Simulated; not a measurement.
# LaCuSeO (P4/nmm): band structure from a Python script

Does LaCuSeO (P4/nmm) have a gap, and where are its band edges? A script is to give a band structure; the system is LaCuSeO (P4/nmm).

Computed with an electronic-structure code through its Python package. Level of theory: DFT LDA, plane waves, PAW.

**What was measured.**

From “Optimizing accuracy and efficacy in data-driven materials discovery for the solar production of hydrogen”, 2021, arxiv:2102.01154, for a bulk crystal of LaCuSeO: band gap 2.82 eV.

The results are compared with them further down.

### Step 1. Starting point

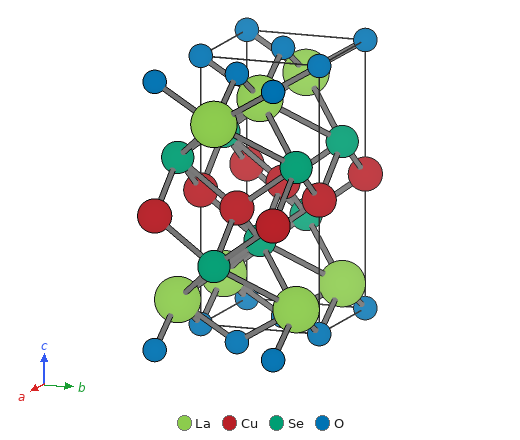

The structure that the script starts from, seen slightly off an axis (lanthanum green, copper red, selenium teal, oxygen blue). 2×1×1 cells are drawn. Atoms on cell faces are repeated.

The script holds or builds the structure itself.

### Step 2. The script

bands_lacuseo.py reads:

```python
import warnings

import dft as az
import numpy as np
from pymatgen.core import Lattice, Structure
from pymatgen.io.ase import AseAtomsAdaptor


def main() -> None:
    warnings.simplefilter("ignore", az.DeckWarning)

    pmg_structure = Structure(
        Lattice([(4.06712, 0.0, 0.0), (0.0, 4.06712, 0.0), (0.0, 0.0, 8.7975)]),
        ["La", "La", "Cu", "Cu", "Se", "Se", "O", "O"],
        [
            (0.5, 0.0, 0.1398),
            (0.0, 0.5, 0.8602),
            (0.5, 0.5, 0.5),
            (0.0, 0.0, 0.5),
            (0.5, 0.0, 0.6698),
            (0.0, 0.5, 0.3302),
            (0.5, 0.5, 0.0),
            (0.0, 0.0, 0.0),
        ],
    )
    structure = az.Crystal.from_ase(AseAtomsAdaptor.get_atoms(pmg_structure))

    path = [
        ("G", (0.0, 0.0, 0.0)),
        ("X", (0.0, 0.5, 0.0)),
        ("M", (0.5, 0.5, 0.0)),
        ("G", (0.0, 0.0, 0.0)),
        ("Z", (0.0, 0.0, 0.5)),
    ]
    base = structure.calculation()
    base = base.occupations(az.OccupationsMethod.FERMI_DIRAC, width=0.02)
    base = base.pseudopotentials("paw").functional("LDA")
    base = base.kpoints(6, 6, 4)
    base = base.band_structure([point for _, point in path], intervals=4).scf(extra_bands=8)
    def show(event):
        row = event["data"]
        if event["event"] == "scf_iter" and row.get("harris_foulkes_ev") is not None:
            print(f"  iteration {row['iter']:3d}  Harris-Foulkes {row['harris_foulkes_ev']:.5f} eV  residual {row['dr2_ev']:.2e}")


    res = base.session().plan().execute(on_event=show)
    rep = res.report

    for key in ("converged", "n_iterations", "n_electrons", "n_kpoints", "n_pw", "n_symmetry_ops", "free_energy_ev", "fermi_energy_ev"):
        print(f"{key:18s} {rep[key]}")

    bands = res.band_structure()
    fermi = bands.fermi_energy_ev
    print(f"zero of the bands: {fermi:.3f} eV, the Fermi level found on the SCF mesh")
    for spin, channel in enumerate(bands.channels):
        levels = channel.eigenvalues_ev - fermi
        crossing = [b for b in range(levels.shape[1]) if levels[:, b].min() < 0 < levels[:, b].max()]
        print(f"channel {spin}: bands that cross the Fermi level on this path:", [b + 1 for b in crossing] or "none")
        shown = crossing or sorted(np.argsort(np.abs(levels).min(axis=0))[:2])
        for k, row in zip(bands.kpoints_frac, levels[:, shown]):
            print(f"{k[0]:7.3f} {k[1]:7.3f} {k[2]:7.3f}  ", " ".join(f"{e:8.3f}" for e in row))


if __name__ == "__main__":
    main()
```

### Step 3. The input behind the calls

The package turns the script's settings into the engine's input:

```yaml
crystal:
  lattice:
    - [4.06712, 0.0, 0.0]
    - [0.0, 4.06712, 0.0]
    - [0.0, 0.0, 8.7975]
  atoms:
    - { symbol: La, position: [0.5, 0.0, 0.1398] }
    - { symbol: La, position: [0.0, 0.5, 0.8602] }
    - { symbol: Cu, position: [0.5, 0.5, 0.5] }
    - { symbol: Cu, position: [0.0, 0.0, 0.5] }
    - { symbol: Se, position: [0.5, 0.0, 0.6698] }
    - { symbol: Se, position: [0.0, 0.5, 0.3302] }
    - { symbol: O, position: [0.5, 0.5, 0.0] }
    - { symbol: O, position: [0.0, 0.0, 0.0] }
kpoints:
  mp_grid:
    grid: [6, 6, 4]
  band_path:
    path:
      - [0.0, 0.0, 0.0]
      - [0.0, 0.5, 0.0]
      - [0.5, 0.5, 0.0]
      - [0.0, 0.0, 0.0]
      - [0.0, 0.0, 0.5]
    npoints: 4
hamiltonian:
  xc: lda
  pseudopotentials:
    kind: paw
scf:
  n_extra_bands: 8
  occupations:
    method: fermi_dirac
    width: 0.02
```

### Step 4. Running it

Launch:

```sh
$ python bands_lacuseo.py
```

Log:

```text
  iteration   1  Harris-Foulkes -37152.02815 eV  residual 1.95e-01
  iteration   2  Harris-Foulkes -37151.99670 eV  residual 5.09e-02
  iteration   3  Harris-Foulkes -37151.98604 eV  residual 1.07e-02
  iteration   4  Harris-Foulkes -37151.98424 eV  residual 2.24e-03
  iteration   5  Harris-Foulkes -37151.98389 eV  residual 1.28e-04
  iteration   6  Harris-Foulkes -37151.98389 eV  residual 1.41e-05
  iteration   7  Harris-Foulkes -37151.98389 eV  residual 6.41e-07
  iteration   8  Harris-Foulkes -37151.98389 eV  residual 7.64e-08
converged          True
n_iterations       8
n_electrons        104.0
n_kpoints          30
n_pw               2837
n_symmetry_ops     16
free_energy_ev     -37151.983892360826
fermi_energy_ev    12.344101978030626
zero of the bands: 12.344 eV, the Fermi level found on the SCF mesh
channel 0: bands that cross the Fermi level on this path: none
  0.000   0.000   0.000     -0.713    0.697
  0.000   0.125   0.000     -0.773    1.004
  0.000   0.250   0.000     -0.942    1.238
  0.000   0.375   0.000     -1.181    1.229
  0.000   0.500   0.000     -1.426    1.259
  0.125   0.500   0.000     -1.468    1.309
  0.250   0.500   0.000     -1.655    1.315
  0.375   0.500   0.000     -1.887    1.422
  0.500   0.500   0.000     -1.961    1.565
  0.375   0.375   0.000     -1.745    1.354
  0.250   0.250   0.000     -1.432    1.493
  0.125   0.125   0.000     -1.134    1.311
  0.000   0.000   0.000     -0.713    0.697
  0.000   0.000   0.125     -0.730    0.778
  0.000   0.000   0.250     -0.770    0.801
  0.000   0.000   0.375     -0.811    0.831
  0.000   0.000   0.500     -0.829    0.847
```

It took 11 s on 1 thread of Intel Xeon 6975P-C (Granite Rapids), shared host; peak memory 0.75 GiB.

### Step 5. What the engine kept of the run

The report of the run holds:

```tsv
item	value
SCF cycles in all	8
k-points solved	30
plane waves	2837
bands	60
valence electrons	104
free energy (eV)	-37151.98389
Fermi level (eV)	12.344
lowest empty less highest filled level on the mesh, by band count (eV)	1.410
```

### Step 6. Band structure

The run's results hold a band table, bands.tsv.

From bands.tsv, the levels nearest the gap at the path's corners, in eV from the valence-band top:

```tsv
point	band 49	band 50	band 51	band 52	band 53	band 54	band 55	band 56
Γ	-1.39	-0.54	0.00	0.00	1.41	1.48	2.04	2.10
X	-0.89	-0.89	-0.71	-0.71	1.97	1.97	2.32	2.32
M	-1.94	-1.94	-1.25	-1.25	2.28	2.28	2.56	2.56
Γ	-1.39	-0.54	0.00	0.00	1.41	1.48	2.04	2.10
Z	-1.39	-1.03	-0.12	-0.12	1.56	1.92	2.03	2.11
```

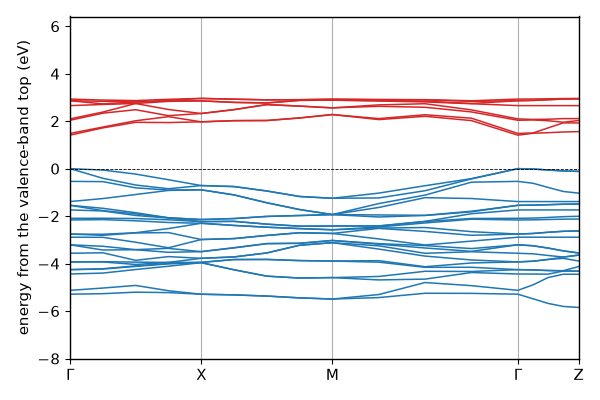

Bands along the path; filled bands blue, empty bands red. Deeper bands lie below the window drawn.

### Step 7. Results

| quantity | value |
| --- | --- |
| free energy | -37151.9839 eV (-4643.9980 eV/atom) |
| gap on the path | 1.41 eV, direct |
| valence top / conduction bottom | at Γ / at Γ |

What this shows: Along this path the gap is 1.41 eV and direct, from the valence top at Γ to the conduction bottom at Γ. Measured gap of LaCuSeO: 2.82 eV (quoted in “Optimizing accuracy and efficacy in data-driven materials discovery for the solar production of hydrogen”, 2021, arxiv:2102.01154). This calculation gives 1.41 eV (-50.0 %). Semilocal functionals underestimate gaps, which is the main cause of such a shortfall; excitons and temperature, left out, lower measured gaps and so can't explain it. Spin is left out of this run. The computed bands are complete only to about 2.1 eV above the Fermi level. An absolute Fermi energy rests on an arbitrary zero of the periodic potential and has no direct meaning. In a crystal with a gap the Fermi level's place inside it depends on smearing and mesh. Semilocal functionals put the empty 4f levels of La too low, which can move the conduction edge. Without a Hubbard U or exact exchange, semilocal functionals often make such 3d compounds metallic or too weakly gapped. Gaps and levels are Kohn-Sham values on a finite set of k-points, without spin-orbit coupling.
